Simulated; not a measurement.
# Magnetic state of EuGe3Ir from several starts, part 2 of 2

A self-consistent run ends on one state, which hangs on the start. Several orders of EuGe3Ir are therefore started and their energies compared.

Plane-wave spin-polarised DFT; first run at PBE with U = 6 eV on Eu f; each input names its own settings.

So far. Step 2 (Order 1, typed as ferro +): The run ends ferromagnetic, with moments up to 6.91 μB. Step 3 (Order 2, typed as antiferro q=(0,0,1/2) +−): The run ends antiferromagnetic, with moments up to 6.91 μB, 0.356 meV an atom below the first run in free energy.

In doubt: couplings from runs with rigid moments are approximate, which bears on exchange couplings and what follows from them.

### 4. Run 3 (antiferro q=(1/2,1/2,1/2) +−) (continued)

Level of this step: PBE with U = 6 eV on Eu f; plane-wave spin-polarised DFT, collinear, PAW, self-consistent single point; PAW set soft_1.

Site moment by atom:

| atom | site moment (μB) |
| --- | --- |
| Eu1 | 6.91 |
| Eu2 | -6.91 |
| Ge3 | -0.01 |
| Ge4 | 0.01 |
| Ge5 | -0.01 |
| Ge6 | 0.01 |
| Ge7 | 0.01 |
| Ge8 | -0.01 |
| Ir9 | 0.00 |
| Ir10 | 0.00 |

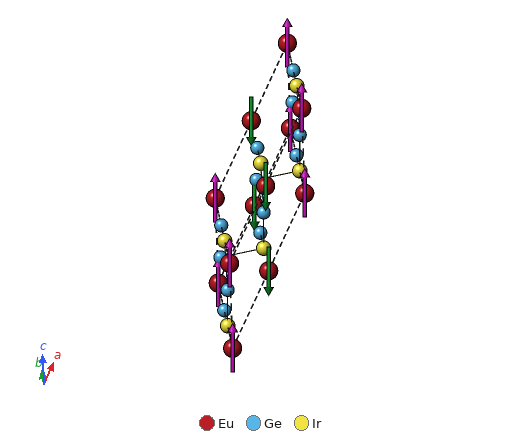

Site moment as arrows, the longest 6.91 μB. Up and down stand for the sign. Arrows give size and sign along the axis of quantisation, drawn up and down the page. The two directions have two colours. Some periodic images of atoms are drawn too.

The run ends antiferromagnetic, with moments up to 6.91 μB, 0.563 meV an atom below the first run in free energy.

### 5. Order 4, typed as antiferro q=(0,1/2,0) +−

This order needs a doubled cell of 10 atoms.

This run holds the same structure in another cell (a 11.946 → 5.973 Å, b 10.135 → 11.946 Å, c 4.472 → 5.973 Å, α 90.0 → 136.0°, β 68.0 → 136.0°, γ 32.0 → 63.9°).

input.yaml

```yaml
crystal:
  lattice:
    - [-2.236154, 2.236154, 5.067373]
    - [4.472308, -4.472308, 10.134746]
    - [2.236154, 2.236154, -5.067373]
  atoms:
    - { symbol: Eu, position: [0.000351, 0.0001755, 0.0], spin: 7.0 }
    - { symbol: Eu, position: [0.000351, 0.5001755, 0.0], spin: -7.0 }
    - { symbol: Ge, position: [0.245076, 0.372538, 0.5] }
    - { symbol: Ge, position: [0.245076, 0.872538, 0.5] }
    - { symbol: Ge, position: [0.745076, 0.122538, 0.5] }
    - { symbol: Ge, position: [0.745076, 0.622538, 0.5] }
    - { symbol: Ge, position: [0.584381, 0.2921905, 0.0] }
    - { symbol: Ge, position: [0.584381, 0.7921905, 0.0] }
    - { symbol: Ir, position: [0.347716, 0.173858, 0.0] }
    - { symbol: Ir, position: [0.347716, 0.673858, 0.0] }
magnetization:
  spin_polarized: true
kpoints:
  mp_grid: { grid: [10, 5, 10] }
hamiltonian:
  xc: pbe
  hubbard:
    sites: [{ species: Eu, l: f, u_eff: 6.0 }]
    projectors: ortho-atomic
  pseudopotentials: { kind: paw, paw: { folder: soft_1 } }
scf:
  occupations: { method: fermi_dirac, width: 0.05 }
  lower_state_search: "off"
checkpoint:
  write: ground.run
  compress: false
  write_wavefunctions: false
  write_every: 100000
```

Run with:

```sh
> dft run input.yaml --threads 4 --pin off --max-ram 8192MiB --backend cpu --events-out ev --progress --plain --runs-dir out
```

Numbers of over 12 decimals in the logs are rounded to 6 here.

What it wrote:

```text
[...]
Crystal: 10 atoms, lattice volume = 202.711 Å³
Basis set: ecut = 420 eV, 3953 PW (Γ)
Bands: 100, of which v1, the nominal top of the filled ones, is band 76 counted from 1 (75 counted from 0)
Symmetry: 2 space group operations
[...]
k-points: 141 of 500 (time reversal used)
[...]
Starting moments: Σ|m| = 14 μB on 2 of 10 sites
[...]
Free energy (F): -67182.579907 eV
[...]
Internal energy: -67182.552935 eV  (E = F + TS)
E sigma→0 (E₀):  -67182.566421 eV
Entropy (-TS):   -0.026972 eV (-2.697 meV/atom)
Fermi energy:    13.171970 eV
[...]
Occupation matrices written to <dir>
[key lines of the parts left out:]
SCF converged after 15 iterations
Magnetization: 0.0000 μB (76.0000 up, 76.0000 down)
```

Run time: 2.9 min. Hardware: 4 threads of Arm Neoverse V1, shared host; peak memory 3.9 GiB; 11 min of CPU time.

The run ends antiferromagnetic, with moments up to 6.91 μB, 0.582 meV an atom below the first run in free energy.

### 6. The states side by side

Lowest of the starts tried; no proof of the ground state. Ranking, by row:

| typed order | final state | order kept | energy over the lowest (meV an atom) | energy (meV a magnetic atom) | largest moment (μB) | net moment (μB a cell) | atoms |
| --- | --- | --- | --- | --- | --- | --- | --- |
| antiferro q=(0,1/2,0) +- | antiferromagnetic | yes | 0 | 0 | 6.912 | 0 | 10 |
| antiferro q=(1/2,1/2,1/2) +- | antiferromagnetic | yes | 0.019 | 0.097 | 6.911 | 0 | 10 |
| antiferro q=(0,0,1/2) +- | antiferromagnetic | yes | 0.226 | 1.13 | 6.912 | 0 | 10 |
| ferro + | ferromagnetic | yes | 0.582 | 2.91 | 6.905 | 6.973 | 5 |

### 7. Check by the couplings

Couplings from a run on the lowest state (rigid moments), the nearest shells, then any above a tenth of the largest J:

| pair | distance (Å) | mean J (meV) | range within the shell (meV) |
| --- | --- | --- | --- |
| Eu–Eu | 4.47 | -0.00192 | 0.035 |
| Eu–Eu | 5.97 | -0.0439 | 0 |
| Eu–Eu | 6.32 | -0.133 | 0 |
| Eu–Eu | 8.70 | -0.0535 | 0 |
| Eu–Eu | 8.94 | 0.00249 | 0 |
| Eu–Eu | 10.00 | -0.0105 | 0 |
| Eu–Eu | 10.13 | 0.00912 | 0 |
| Eu–Eu | 10.76 | -0.0237 | 0 |

With E = −Σ J e·e over ordered pairs, summed pair by pair out to 11.08 Å, the orders cost (meV a magnetic atom):

| typed order | self-consistent | from the couplings |
| --- | --- | --- |
| antiferro q=(0,1/2,0) +- | 0.0 | 0.0 |
| antiferro q=(1/2,1/2,1/2) +- | 0.1 | -0.2 |
| antiferro q=(0,0,1/2) +- | 1.1 | 1.0 |
| ferro + | 2.9 | 2.6 |

### 8. What came out

```yaml
lowest_state_found: antiferromagnetic (typed antiferro q=(0,1/2,0) +−)
largest_site_moment_in_that_state: 6.91 μB
net_moment_a_cell_in_that_state: 0 μB
next_state: antiferromagnetic, 0.0968 meV a magnetic atom higher
```

In words: Of the runs that finished, the antiferromagnetic state from the start «antiferro q=(0,1/2,0) +−» lies lowest, with moments up to 6.91 μB, 0.097 meV a magnetic atom below the next, another antiferromagnetic state. The two lowest states lie so close that the mesh, the functional or spin–orbit coupling could swap them. The moments on Eu change by no more than 1 % between the orders, so they keep their size. A coupling run on the lowest state with moments reads a negative rotation (-0.73 meV a cell at q = (0.10, 0.40, -0.10) of its cell, a point of a coarse mesh), so another order, collinear or not, may lie lower; for orders in the ranking the self-consistent energies outweigh this reading. The couplings rank the orders otherwise than the self-consistent runs; why was not tested. These are free energies at a smearing of 0.05 eV; extrapolated to zero width the step to the next state is 0.0501 meV a magnetic atom.

To bear in mind: Only free energies at a smearing of 0.05 eV are compared; with states at the Fermi level the differences shift at zero width. Only 4 distinct end states were reached, which is no proof of the ground state: further patterns and wavevectors are not in the ranking. The cell is a computed entry of a database, at its computed volume; whether it is the phase that this substance takes at low temperature was not checked, so the results belong to this structure alone. The program's own search for lower states was off in the run that this rests on. The 4f shell is half filled, so it carries no orbital moment to first order.

[Logs and program files are shortened in this print: banners, set-up blocks, solver, clock and traceback lines can be left out without a mark of their own.]

[Logs are printed without paths, hosts, clocks, repeated set-up lines and the standing remarks that a program may print on its own settings, such as how far it seeks lower states.]

[Hosts, paths, dates, database ids (printed as entryN), source tags and the programs' standing remarks are cut or masked in the printed files.]

[Where a cell is said to come from a database of computed structures, the database is the Materials Project.]
